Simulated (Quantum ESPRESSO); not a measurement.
# Magnetic state of FeI2 from several starts, part 2 of 2

Wanted: the moments of FeI2 and the energy of each order that was tried.

Quantum ESPRESSO 7.5; PBE with U = 4.5 eV on Fe d (ortho-atomic projectors); plane waves with GBRV 1.5 PBE potentials, no spin-orbit coupling.

So far, absolute magnetization (μB): step 2 (run 1 (ferro +)) 4.03.

The database entry behind the starting cell has ideal inner coordinates that were not refined, so it need not match the best structure at ambient conditions.

### 3. Run 2, typed as antiferro q=(0,1/2,0) +−

The cell is doubled to 6 atoms to hold this order. The wavevector q is in fractions of the reciprocal vectors of the crystal's primitive cell, as the cells of these inputs are built from it; moments change sign between cells as cos(2π q·R).

pw.in

```
&CONTROL
  calculation = 'scf'
  prefix = 'pwscf'
  outdir = './tmp'
  pseudo_dir = './pseudo'
  disk_io = 'nowf'
/
&SYSTEM
  ibrav = 0
  celldm(1) = 8
  nat = 6
  ntyp = 3
  ecutwfc = 40
  ecutrho = 280
  nbnd = 40
  occupations = 'smearing'
  smearing = 'fd'
  degauss = 0.00367493
  nspin = 2
  starting_magnetization(1) = 0.25
  starting_magnetization(2) = -0.25
  starting_magnetization(3) = 0
/
&ELECTRONS
  conv_thr = 1.2d-08
  electron_maxstep = 150
  mixing_beta = 0.3
/
ATOMIC_SPECIES
Fe1    55.8450 fe_pbe_v1.5.uspp.F.UPF
Fe2    55.8450 fe_pbe_v1.5.uspp.F.UPF
I     126.9045 i_pbe_v1.uspp.F.UPF
CELL_PARAMETERS alat
   0.9543116929360    0.0000000000000    0.0000000000000
  -0.9543116929360    1.6529163384274    0.0000000000000
   0.0000000000000    0.0000000000000    1.5944564176530
ATOMIC_POSITIONS crystal
Fe1     0.0000000000    0.0000000000    0.0000000000
Fe2     0.0000000000    0.5000000000    0.0000000000
I       0.3333333333    0.3333333334    0.2500000000
I       0.3333333333    0.8333333333    0.2500000000
I       0.6666666667    0.1666666666    0.7500000000
I       0.6666666667    0.6666666666    0.7500000000
K_POINTS automatic
6 3 6 0 0 0
HUBBARD {ortho-atomic}
U Fe1-3d 4.5000
U Fe2-3d 4.5000
```

Run with:

```
$ OMP_NUM_THREADS=1 mpirun -n 4 pw.x -nk 4 -in pw.in > pw.out
```

Log:

```text
[banner, memory and clock lines left out]
Program PWSCF v.7.5 starts

     Message from routine setup:
     using ibrav=0 with symmetry is DISCOURAGED, use correct ibrav instead

     bravais-lattice index     =            0
     lattice parameter (alat)  =       8.0000  a.u.
     unit-cell volume          =    1287.7268 (a.u.)^3
     number of atoms/cell      =            6
     number of atomic types    =            3
     number of electrons       =        60.00
     number of Kohn-Sham states=           40
     kinetic-energy cutoff     =      40.0000  Ry
     charge density cutoff     =     280.0000  Ry
     scf convergence threshold =      1.2E-08
     mixing beta               =       0.3000
     number of iterations used =            8  plain     mixing
     Exchange-correlation= SLA  PW   PBE  PBE
                           (   1   4   3   4   0   0   0)
     Hubbard projectors: ortho-atomic
     Hubbard parameters of DFT+U (Dudarev formulation) in eV:
     U(Fe1-3d) =  4.5000
     U(Fe2-3d) =  4.5000

     Internal variables: lda_plus_u =T, lda_plus_u_kind = 0

     Internal variables: orbital_resolved =F, hub_pot_fix =F, apply_U = F

     celldm(1)=   8.000000  celldm(2)=   0.000000  celldm(3)=   0.000000
     celldm(4)=   0.000000  celldm(5)=   0.000000  celldm(6)=   0.000000

     crystal axes: (cart. coord. in units of alat)
               a(1) = (   0.954312   0.000000   0.000000 )
               a(2) = (  -0.954312   1.652916   0.000000 )
               a(3) = (   0.000000   0.000000   1.594456 )

     reciprocal axes: (cart. coord. in units 2 pi/alat)
               b(1) = (  1.047876  0.604991 -0.000000 )
               b(2) = (  0.000000  0.604991  0.000000 )
               b(3) = (  0.000000 -0.000000  0.627173 )

     PseudoPot. # 1 for Fe read from file:
     fe_pbe_v1.5.uspp.F.UPF
     Pseudo is Ultrasoft + core correction, Zval = 16.0

     PseudoPot. # 2 for Fe read from file:
     fe_pbe_v1.5.uspp.F.UPF
     Pseudo is Ultrasoft + core correction, Zval = 16.0

     PseudoPot. # 3 for I  read from file:
     i_pbe_v1.uspp.F.UPF
     Pseudo is Ultrasoft + core correction, Zval =  7.0

     atomic species   valence    mass     pseudopotential
     Fe1              16.00    55.84500     Fe( 1.00)
     Fe2              16.00    55.84500     Fe( 1.00)
     I                 7.00   126.90450     I ( 1.00)

     Starting magnetic structure
     atomic species   magnetization
     Fe1             0.250
     Fe2            -0.250
     I               0.000

      4 Sym. Ops., with inversion, found

   Cartesian axes

     site n.     atom                  positions (alat units)
         1        Fe1    tau(   1) = (   0.0000000   0.0000000   0.0000000  )
         2        Fe2    tau(   2) = (  -0.4771558   0.8264582   0.0000000  )
         3        I      tau(   3) = (  -0.0000000   0.5509721   0.3986141  )
         4        I      tau(   4) = (  -0.4771558   1.3774303   0.3986141  )
         5        I      tau(   5) = (   0.4771558   0.2754861   1.1958423  )
         6        I      tau(   6) = (   0.0000000   1.1019442   1.1958423  )

     number of k points=    40  Fermi-Dirac smearing, width (Ry)=  0.0037
                       cart. coord. in units 2pi/alat
        k(    1) = (   0.0000000   0.0000000   0.0000000), wk =   0.0092593
        k(    2) = (   0.0000000   0.0000000   0.1045288), wk =   0.0185185
        k(    3) = (   0.0000000   0.0000000   0.2090577), wk =   0.0185185
        k(    4) = (   0.0000000   0.0000000  -0.3135865), wk =   0.0092593
        k(    5) = (   0.0000000   0.2016638   0.0000000), wk =   0.0185185
        [... 35 further k-points ...]

     Dense  grid:   101841 G-vectors     FFT dimensions: (  45,  81,  72)

     Smooth grid:    43929 G-vectors     FFT dimensions: (  32,  64,  54)

     Check: negative core charge=   -0.000011
     Generating pointlists ...
     new r_m :   0.2805 (alat units)  2.2442 (a.u.) for type    1
     new r_m :   0.2805 (alat units)  2.2442 (a.u.) for type    2
     new r_m :   0.2805 (alat units)  2.2442 (a.u.) for type    3

     Initial potential from superposition of free atoms

     starting charge      57.9996, renormalised to      60.0000

     STARTING HUBBARD OCCUPATIONS:

     =================== HUBBARD OCCUPATIONS ===================
     ------------------------ ATOM    1 ------------------------
     Tr[ns(  1)] (up, down, total) =   5.00000  0.00000  5.00000
     Atomic magnetic moment for atom   1 =   5.00000
     [... lines left out ...]
     ------------------------ ATOM    2 ------------------------
     Tr[ns(  2)] (up, down, total) =   0.00000  5.00000  5.00000
     Atomic magnetic moment for atom   2 =  -5.00000
     [... lines left out ...]
     Number of occupied Hubbard levels =   10.0000

     Atomic wfc used for Hubbard projectors are orthogonalized

     Starting wfcs are   42 randomized atomic wfcs

     Self-consistent Calculation

     iteration #  1     ecut=    40.00 Ry     beta= 0.30
     Davidson diagonalization with overlap
     ethr =  1.00E-02,  avg # of iterations =  3.1

     =================== HUBBARD OCCUPATIONS ===================
     ------------------------ ATOM    1 ------------------------
     Tr[ns(  1)] (up, down, total) =   4.95299  1.09334  6.04633
     Atomic magnetic moment for atom   1 =   3.85965
     [... lines left out ...]
     ------------------------ ATOM    2 ------------------------
     Tr[ns(  2)] (up, down, total) =   1.09006  4.95296  6.04303
     Atomic magnetic moment for atom   2 =  -3.86290
     [... lines left out ...]
     Number of occupied Hubbard levels =   12.0894

     Threshold (ethr) on eigenvalues was too large:
     Diagonalizing with lowered threshold

     Davidson diagonalization with overlap
     ethr =  5.46E-04,  avg # of iterations =  2.9

     total energy              =    -762.90720557 Ry
     estimated scf accuracy    <       0.38858133 Ry

     total magnetization       =     0.00 Bohr mag/cell
     absolute magnetization    =     8.12 Bohr mag/cell

     iteration #  2     ecut=    40.00 Ry     beta= 0.30
     Davidson diagonalization with overlap
     ethr =  6.48E-04,  avg # of iterations =  3.6

     total energy              =    -763.01341475 Ry
     estimated scf accuracy    <       0.15958672 Ry

     total magnetization       =    -0.03 Bohr mag/cell
     absolute magnetization    =     7.58 Bohr mag/cell

     [... further iterations left out ...]

     iteration # 53     ecut=    40.00 Ry     beta= 0.30
     Davidson diagonalization with overlap
     ethr =  3.02E-09,  avg # of iterations =  5.0

     total energy              =    -763.18370610 Ry
     estimated scf accuracy    <       0.00000027 Ry

     total magnetization       =     0.00 Bohr mag/cell
     absolute magnetization    =     7.75 Bohr mag/cell

     iteration # 54     ecut=    40.00 Ry     beta= 0.30
     Davidson diagonalization with overlap
     ethr =  4.43E-10,  avg # of iterations =  3.8

     Magnetic moment per site  (integrated on atomic sphere of radius R)
     atom   1 (R=0.281)  charge= 14.6079  magn=  3.6760
     atom   2 (R=0.281)  charge= 14.6081  magn= -3.6760
     atom   3 (R=0.281)  charge=  4.5580  magn= -0.0127
     atom   4 (R=0.281)  charge=  4.5582  magn=  0.0127
     atom   5 (R=0.281)  charge=  4.5582  magn=  0.0127
     atom   6 (R=0.281)  charge=  4.5580  magn= -0.0127

     End of self-consistent calculation

     =================== HUBBARD OCCUPATIONS ===================
     ------------------------ ATOM    1 ------------------------
     Tr[ns(  1)] (up, down, total) =   4.95507  1.23289  6.18797
     Atomic magnetic moment for atom   1 =   3.72218
     [... lines left out ...]
     ------------------------ ATOM    2 ------------------------
     Tr[ns(  2)] (up, down, total) =   1.23290  4.95507  6.18797
     Atomic magnetic moment for atom   2 =  -3.72218
     [... lines left out ...]
     Number of occupied Hubbard levels =   12.3759

     [... lines left out ...]
     the Fermi energy is     6.1980 ev

!    total energy              =    -763.18371612 Ry
     estimated scf accuracy    <          9.8E-09 Ry
     smearing contrib. (-TS)   =      -0.00000000 Ry
     internal energy E=F+TS    =    -763.18371612 Ry

     The total energy is F=E-TS. E is the sum of the following terms:
     one-electron contribution =    -508.85503700 Ry
     hartree contribution      =     272.45289185 Ry
     xc contribution           =    -252.20496091 Ry
     ewald contribution        =    -274.68015626 Ry
     Hubbard energy            =       0.10354621 Ry

     total magnetization       =     0.00 Bohr mag/cell
     absolute magnetization    =     7.75 Bohr mag/cell

     convergence has been achieved in  54 iterations
```

Run time: 18 min. Hardware: 4 MPI ranks of Intel Xeon at 2.50GHz (Skylake/Cascade Lake), shared host; peak memory 1.2 GiB.

Spin moment in the atom's sphere by atom:

```csv
atom,spin moment in the atom's sphere (μB)
Fe1,3.68
Fe2,-3.68
I3,-0.01
I4,0.01
I5,0.01
I6,-0.01
```

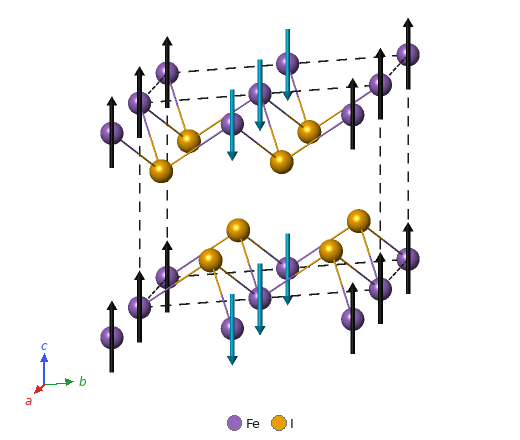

Spin moment in the atom's sphere as arrows, the longest 3.68 μB. Up and down stand for the sign. Arrows give size and sign along the axis of quantisation, drawn up and down the page. The two directions have two colours. Bonds to atoms that aren't drawn are left out. 2×1×1 cells are drawn. Some periodic images of atoms are drawn too.

Read from the output:

| Item | Value |
| --- | --- |
| smearing term TS | 7.37e-11 eV |
| magnetization | 0 μB |
| absolute magnetization | 7.751 μB |
| final state | antiferromagnetic |

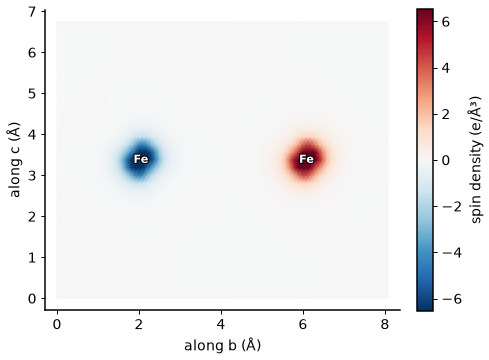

Spin density in the bc plane at fractional x = 0.000, with atoms of Fe within 0.2 Å of it. The map starts off the cell's origin, so that atoms lie inside it.

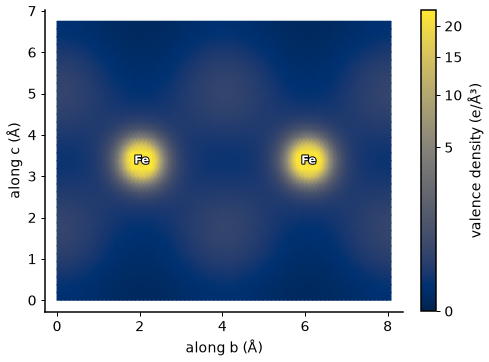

Valence density in the bc plane at fractional x = 0.000, with atoms of Fe within 0.2 Å of it. It is the smooth field of the valence electrons, not physical close to the nuclei. The map starts off the cell's origin, so that atoms lie inside it. The colour scale is stretched toward low values.

### 4. Run 3, typed as no spin polarisation

pw.in

```
&CONTROL
  calculation = 'scf'
  prefix = 'pwscf'
  outdir = './tmp'
  pseudo_dir = './pseudo'
  disk_io = 'nowf'
/
&SYSTEM
  ibrav = 0
  celldm(1) = 8
  nat = 3
  ntyp = 2
  ecutwfc = 40
  ecutrho = 280
  nbnd = 22
  occupations = 'smearing'
  smearing = 'fd'
  degauss = 0.00367493
/
&ELECTRONS
  conv_thr = 6d-09
  electron_maxstep = 150
  mixing_beta = 0.3
/
ATOMIC_SPECIES
Fe     55.8450 fe_pbe_v1.5.uspp.F.UPF
I     126.9045 i_pbe_v1.uspp.F.UPF
CELL_PARAMETERS alat
   0.9543116929360    0.0000000000000    0.0000000000000
  -0.4771558464680    0.8264581692137    0.0000000000000
   0.0000000000000    0.0000000000000    1.5944564176530
ATOMIC_POSITIONS crystal
Fe      0.0000000000    0.0000000000    0.0000000000
I       0.3333333333    0.6666666667    0.2500000000
I       0.6666666667    0.3333333333    0.7500000000
K_POINTS automatic
6 6 6 0 0 0
HUBBARD {ortho-atomic}
U Fe-3d 4.5000
```

Log:

```text
     [... lines left out ...]
Program PWSCF v.7.5 starts
     [... lines left out ...]
     number of atoms/cell      =            3
     [... lines left out ...]
     number of electrons       =        30.00
     number of Kohn-Sham states=           22
     kinetic-energy cutoff     =      40.0000  Ry
     charge density cutoff     =     280.0000  Ry
     scf convergence threshold =      6.0E-09
     [... lines left out ...]
     12 Sym. Ops., with inversion, found
     [... lines left out ...]
     number of k points=    34  Fermi-Dirac smearing, width (Ry)=  0.0037
     [... lines left out ...]
     iteration # 15     ecut=    40.00 Ry     beta= 0.30
     [... lines left out ...]
     Tr[ns(  1)] =   6.49100
     [... lines left out ...]
     the Fermi energy is     5.7529 ev
!    total energy              =    -381.43005009 Ry
     estimated scf accuracy    <          1.1E-09 Ry
     smearing contrib. (-TS)   =      -0.00000000 Ry
     [... lines left out ...]
     convergence has been achieved in  15 iterations
```

The job ended after 33 s (4 MPI ranks; peak memory 0.48 GiB; 2.2 min of CPU time).

Read from the output:

| Quantity | Value |
| --- | --- |
| smearing term TS | 1.27e-10 eV |
| final state | non-magnetic (no spin polarisation) |

### 5. Energies of the orders

An order is kept where moments of 0.15 μB or more survive with the typed signs; meshes match where a doubled cell samples the same k points as the first cell.

Orders:

```csv
start,final state,typed order kept,energy over the lowest (meV a seeded atom),largest site moment (μB),net moment (μB a cell of the first run),mesh matched,CPU time (s)
ferro +,ferromagnetic,yes,807.3,3.619,4,yes,278.4
"antiferro q=(0,1/2,0) +-",antiferromagnetic,yes,0,3.676,0,yes,4311
no spin polarisation,non-magnetic,-,2202,0,0,yes,129.6
```

### 6. Fillings of the first corrected shells

```csv
start,type,spin,occupation numbers
ferro +,Fe,up,0.989 0.989 0.990 0.992 0.992
ferro +,Fe,down,0.018 0.076 0.076 0.565 0.565
"antiferro q=(0,1/2,0) +-",Fe1,up,0.987 0.991 0.992 0.992 0.994
"antiferro q=(0,1/2,0) +-",Fe1,down,0.017 0.018 0.096 0.134 0.968
"antiferro q=(0,1/2,0) +-",Fe2,up,0.017 0.018 0.096 0.134 0.968
"antiferro q=(0,1/2,0) +-",Fe2,down,0.987 0.991 0.992 0.992 0.994
```

### 7. What came out

- moments, largest by run: 3.62, 3.68, 0 μB
- spread of the energies of the runs with moments: 807 meV a seeded atom

Under a U these runs seem to end in unlike orbital states: the fillings of their corrected shells differ, or their energies lie too far apart for exchange alone. The differences are then no exchange energies, and the ranking says little of the magnetic order. Seeding all runs from one set of occupation matrices is the usual remedy.

[Logs and program files are shortened in this print: banners, set-up blocks, solver, clock and traceback lines can be left out without a mark of their own.]

[Logs are printed without paths, hosts, clocks, repeated set-up lines and the standing remarks that a program may print on its own settings, such as how far it seeks lower states.]

[Hosts, paths, dates, database ids (printed as entryN), source tags and the programs' standing remarks are cut or masked in the printed files.]

[Where a cell is said to come from a database of computed structures, the database is the Materials Project.]
